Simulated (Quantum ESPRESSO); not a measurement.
# K₂Te: infrared and Raman lines

K₂Te in the cubic space group Fm3̄m; a = 7.923 Å. Zone-centre modes computed with LDA in Quantum ESPRESSO (a plane-wave cutoff of 1116 eV and 6 × 6 × 6 k-points), at the computed lattice constants. Each line is drawn with a width of 4 cm⁻¹, chosen for the plot; the lines are those of transverse modes, and the longitudinal ones of polar modes lie higher.

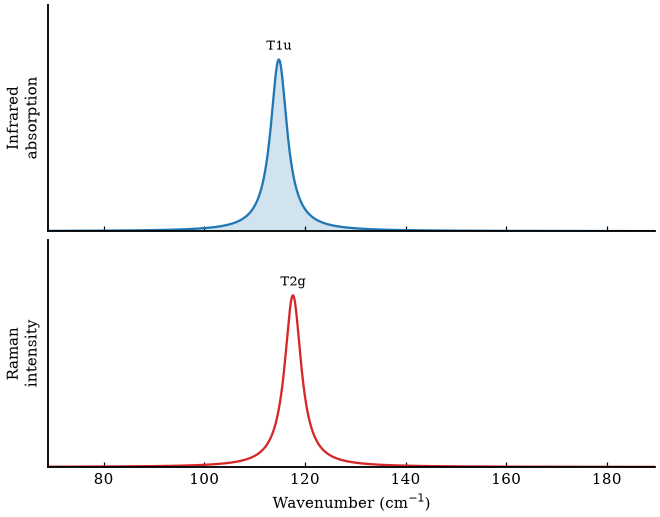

Of the 9 modes at the zone centre three are acoustic. The other 6 lie at two frequencies. Only the T1u mode at 114.8 cm⁻¹ shows in the infrared spectrum. Only the T2g mode at 117.6 cm⁻¹ shows in the Raman spectrum. No mode appears in both spectra, as must be in a crystal with inversion symmetry.

Wall times in the study that this comes from, which may hold more runs than are used here (LDA, K2Te, 3 atoms, k-mesh 6×6×6, cutoff 82 Ry), on shared hosts:

| program | run | hardware | wall time |
| --- | --- | --- | --- |
| Quantum ESPRESSO's pw.x | SCF | 4 MPI ranks of Arm Neoverse V1 | 23 s |
| Quantum ESPRESSO's ph.x | phonons by linear response | 4 MPI ranks of Arm Neoverse V1 | 27 min |
| Quantum ESPRESSO's dynmat.x | zone-centre modes, IR and Raman | 1 thread of Arm Neoverse V1 | 0.46 s |

Each time is that of one step. Some steps read the files of earlier runs, which need not all be listed here.

[This study's Quantum ESPRESSO runs used a patched development version (8.0dev).]
